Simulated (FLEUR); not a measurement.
# Energy of TmSb along an even scaling of the cell

System: TmSb (Fm-3m, 2 atoms in the cell).
Method: Kohn-Sham DFT of a periodic cell, PBE, all-electron, spin-polarised (FLEUR MaX-R8.1 (later development tree)).

The 7 runs differ only in the geometry, by an even scaling of the cell at fixed fractional positions. The structure derives from an entry of the Crystallography Open Database.

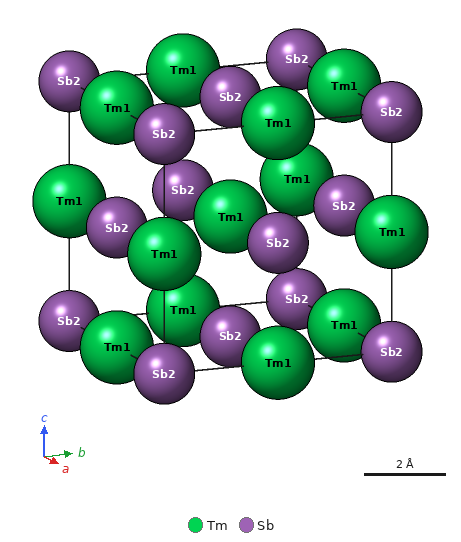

Figure 1. The structure of run 4 (spheres-only view of the cell 4 times as large as that of the calculation, set on its symmetry axes, seen slightly off an axis; atoms are numbered from 1 in the order of the input).

## Input of run 4
```
<?xml version="1.0" encoding="UTF-8" standalone="no"?>
<fleurInput fleurInputVersion="0.39">
   <comment>
      TmSb                                                                                                
   </comment>
   <calculationSetup>
      <cutoffs Kmax="4.1" Gmax="12.7" GmaxXC="12.7" numbands="0"/>
      <scfLoop itmax="60" minDistance="0.00001" maxIterBroyd="15" imix="Anderson" alpha="0.05" precondParam="0.0" spinf="2.0" sdNocoIR="T"/>
      <coreElectrons ctail="T" frcor="F" kcrel="0" coretail_lmax="0"/>
      <xcFunctional name="pbe" relativisticCorrections="F"/>
      <magnetism jspins="2"/>
      <soc l_soc="F" theta="0.0" phi="0.0" spav="F"/>
      <expertModes spex="0" secvar="F"/>
      <geometryOptimization l_f="T" forcealpha="1.0" forcemix="BFGS" epsdisp="0.0005" epsforce="0.0002"/>
      <ldaU l_linMix="F" mixParam="0.05" spinf="1.0"/>
   </calculationSetup>
   <cell>
      <bzIntegration valenceElectrons="44.0" mode="hist" fermiSmearingEnergy="0.00183747">
         <kPointListSelection listName="default-1"/>
         <!-- k-points included here -->
         <xi:include xmlns:xi="http://www.w3.org/2001/XInclude" href="kpts.xml"> </xi:include>
      </bzIntegration>
      <!-- symmetry operations included here -->
      <xi:include xmlns:xi="http://www.w3.org/2001/XInclude" href="sym.xml"> </xi:include>
      <bulkLattice scale="1.0">
         <bravaisMatrix>
            <row-1>    0.0000000000000000     5.7687669405664197     5.7687669405664197</row-1>
            <row-2>    5.7687669405664197     0.0000000000000000     5.7687669405664197</row-2>
            <row-3>    5.7687669405664197     5.7687669405664197     0.0000000000000000</row-3>
         </bravaisMatrix>
      </bulkLattice>
   </cell>
   <atomSpecies>
      <species name="Thulium (T2.001" element="Tm" atomicNumber="69">
         <mtSphere radius="2.66" gridPoints="879" logIncrement="0.015"/>
         <atomicCutoffs lmax="11" lnonsphr="8"/>
         <electronConfig flipSpins="F">
            <coreConfig>(1s1/2) (2s1/2) (2p1/2) (2p3/2) (3s1/2) (3p1/2) (3p3/2) (4s1/2) (3d3/2) (3d5/2) (4p1/2) (4p3/2) (4d3/2) (4d5/2)</coreConfig>
            <valenceConfig>(5s1/2) (5p1/2) (5p3/2) (6s1/2) (4f5/2) (4f7/2)</valenceConfig>
            <stateOccupation state="(4f5/2)" spinUp="3.0" spinDown="2.5714285714286"/>
            <stateOccupation state="(4f7/2)" spinUp="4.0" spinDown="3.4285714285714"/>
         </electronConfig>
         <energyParameters s="6" p="5" d="5" f="4"/>
         <lo type="SCLO" l="0" n="5" eDeriv="0"/>
         <lo type="HELO" l="1" n="6" eDeriv="0"/>
         <lo type="HELO" l="1" n="6" eDeriv="1"/>
         <lo type="SCLO" l="2" n="5" eDeriv="2"/>
         <lo type="SCLO" l="3" n="4" eDeriv="2"/>
      </species>
      <species name="Antimony (Sb)" element="Sb" atomicNumber="51">
         <mtSphere radius="2.45" gridPoints="837" logIncrement="0.015"/>
         <atomicCutoffs lmax="10" lnonsphr="8"/>
         <electronConfig flipSpins="F">
            <coreConfig>(1s1/2) (2s1/2) (2p1/2) (2p3/2) (3s1/2) (3p1/2) (3p3/2) (4s1/2) (3d3/2) (3d5/2)</coreConfig>
            <valenceConfig>(4p1/2) (4p3/2) (5s1/2) (4d3/2) (4d5/2) (5p1/2) (5p3/2)</valenceConfig>
            <stateOccupation state="(5p1/2)" spinUp="0.500000" spinDown="0.500000"/>
            <stateOccupation state="(5p3/2)" spinUp="1.000000" spinDown="1.000000"/>
         </electronConfig>
         <energyParameters s="5" p="5" d="5" f="4"/>
         <lo type="SCLO" l="1" n="4" eDeriv="0"/>
         <lo type="SCLO" l="1" n="4" eDeriv="1"/>
         <lo type="SCLO" l="2" n="4" eDeriv="0"/>
         <lo type="SCLO" l="2" n="4" eDeriv="1"/>
         <lo type="SCLO" l="0" n="5" eDeriv="2"/>
         <lo type="SCLO" l="3" n="4" eDeriv="2"/>
      </species>
   </atomSpecies>
   <atomGroups>
      <atomGroup species="Thulium (T2.001">
         <relPos label="                   1">1.000/2.000 1.000/2.000 1.000/2.000</relPos>
         <force calculate="T" relaxXYZ="TTT"/>
      </atomGroup>
      <atomGroup species="Antimony (Sb)">
         <relPos label="                   2">.0000000000 .0000000000 .0000000000</relPos>
         <force calculate="T" relaxXYZ="TTT"/>
      </atomGroup>
   </atomGroups>
   <output dos="F" band="F" slice="F">
      <checks vchk="F" cdinf="F"/>
      <bandDOS minEnergy="-.5*Htr" maxEnergy="0.5*Htr" sigma="0.015" storeEVData="T"/>
      <vacuumDOS vacdos="F" integ="F" star="F" nstars="0" locx1="0.0" locy1="0.0" locx2="0.0" locy2="0.0" nstm="0" tworkf="0.0"/>
      <unfoldingBand unfoldBand="F" supercellX="1" supercellY="1" supercellZ="1"/>
      <plotting iplot="0" polar="F">
         <plot TwoD="T" vec1="  1.0  0.0  0.0" vec2="  0.0  1.0  0.0" vec3="  0.0  0.0  1.0" zero="  0.0  0.0  0.0" file="plot"/>
      </plotting>
      <chargeDensitySlicing numkpt="0" minEigenval="0.0" maxEigenval="0.0" nnne="0" pallst="F"/>
      <specialOutput eonly="F"/>
      <moessbauerParams electricFieldGradient="T" isomerShift="T" coreHyperfine="T" valenceHyperfine="T"/>
      <magneticCircularDichroism mcd="F" energyLo="-10.0" energyUp="0.0"/>
   </output>
  <!-- We include the file relax.xml here to enable relaxations (see documentation) -->
  <xi:include xmlns:xi="http://www.w3.org/2001/XInclude" href="relax.xml"> <xi:fallback/> </xi:include>
</fleurInput>
```

Command:
```bash
inpgen -f crystal.txt -profile fastHighL; fleur_MPI
```

Lattice vectors (Å) and fractional positions of run 4:
```
   0.000000    3.052700    3.052700
   3.052700    0.000000    3.052700
   3.052700    3.052700    0.000000
Tm  0.500000  0.500000  0.500000
Sb  0.000000  0.000000  0.000000
```

Run 5 has the same physical settings and fractional positions; its lattice vectors (Å) are:
```
   0.000000    3.072917    3.072917
   3.072917    0.000000    3.072917
   3.072917    3.072917    0.000000
```

## Results, with one run withheld

```tsv
run	volume per atom (Å³)	free energy per atom, from the lowest run given (meV)
1	26.741	76.09
2	27.310	52.37
3	27.879	33.55
4	28.448	19.36
5	29.017	?
6	29.586	2.97
7	30.155	0.00
```

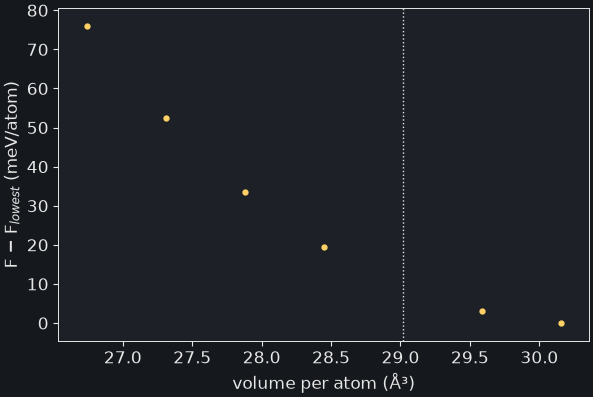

Figure 2. Free energy per atom of the runs given; the dotted line marks run 5.

Estimate the energy of run 5 from the others.

A cubic polynomial in V^(−2/3) (the Birch–Murnaghan form), fitted to the 6 runs given, misses them by at most 0.04 meV per atom. With x = V^(−2/3) − 0.10765 Å⁻², it reads F = 22.362 + 9062.6 x + 9.0854e+05 x² + 3.8263e+05 x³ (meV per atom). At run 5 it gives 9.29 meV per atom, and the run itself gives 9.29. The fit has no minimum inside this range.

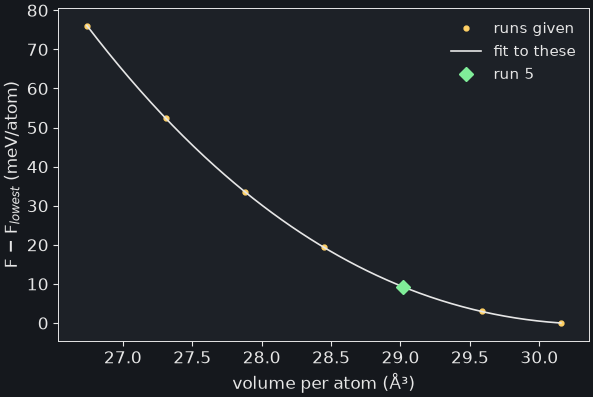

Figure 3. The fit and the withheld run.

## Output (run 5)
```
Welcome to FLEUR        (www.flapw.de)
      MaX-Release 8.1          (www.max-centre.eu)

 ========== k-point set info ==========
 Selected k-point list: default-1
 k-point list type: mesh
 8 x 8 x 8
 Number of k points: 29

 ------------Calculation Setup---------------------------
 Number of MPI-tasks      :            1
 Number of PE/node        :            1
 Number of OMP-threads    :            1
 Most efficient MPI parallelization for:
           1          29
 Additional eigenvalue parallelization possible
 Number of basis functions:          553
 Approximate size of matrices (H+S) per k-point:         0.005 GB
 --------------------------------------------------------

 Iteration:     1   Distance:      66.03134566 me/bohr^3

 Iteration:     2   Distance:      19.89631181 me/bohr^3

 Iteration:     3   Distance:       7.19278705 me/bohr^3

 Iteration:     4   Distance:       7.95692817 me/bohr^3

 Iteration:     5   Distance:       3.83060453 me/bohr^3

 Iteration:     6   Distance:      11.27588511 me/bohr^3

 Iteration:     7   Distance:       6.96158575 me/bohr^3

 Iteration:     8   Distance:       6.29643832 me/bohr^3

 Iteration:     9   Distance:       8.00100358 me/bohr^3

 Iteration:    10   Distance:       3.99439847 me/bohr^3

 Iteration:    11   Distance:       4.32287183 me/bohr^3

 Iteration:    12   Distance:       1.18357121 me/bohr^3

 Iteration:    13   Distance:       0.70189641 me/bohr^3

 Iteration:    14   Distance:       0.48251048 me/bohr^3

 Iteration:    15   Distance:       0.26009482 me/bohr^3

 Iteration:    16   Distance:       0.07281620 me/bohr^3

 Iteration:    17   Distance:       0.07752085 me/bohr^3

 Iteration:    18   Distance:       0.02530820 me/bohr^3

 Iteration:    19   Distance:       0.07807645 me/bohr^3

 Iteration:    20   Distance:       0.02452624 me/bohr^3

 Iteration:    21   Distance:       0.01958189 me/bohr^3

 Iteration:    22   Distance:       0.03417131 me/bohr^3

 Iteration:    23   Distance:       0.03236277 me/bohr^3

 Iteration:    24   Distance:       0.00362311 me/bohr^3

 Iteration:    25   Distance:       0.00062955 me/bohr^3

 Iteration:    26   Distance:       0.00030483 me/bohr^3

 Iteration:    27   Distance:       0.00019783 me/bohr^3

 Iteration:    28   Distance:       0.00012423 me/bohr^3

 Iteration:    29   Distance:       0.00003218 me/bohr^3

 Iteration:    30   Distance:       0.00001690 me/bohr^3

 Iteration:    31   Distance:       0.00001728 me/bohr^3

 Iteration:    32   Distance:       0.00000810 me/bohr^3

 ********************************************************************
 Run finished successfully
 Stop message:
   all done
 ********************************************************************
```

Wall time of the runs with 2 atoms in the input: PBE equation of state (6 runs), 2.7 to 3.5 min each; PBE single point, 5.4 min. They ran on one thread of Arm Neoverse V1. The times give a sense of scale, and aren't a controlled comparison. The hosts were shared, so the times are rough.
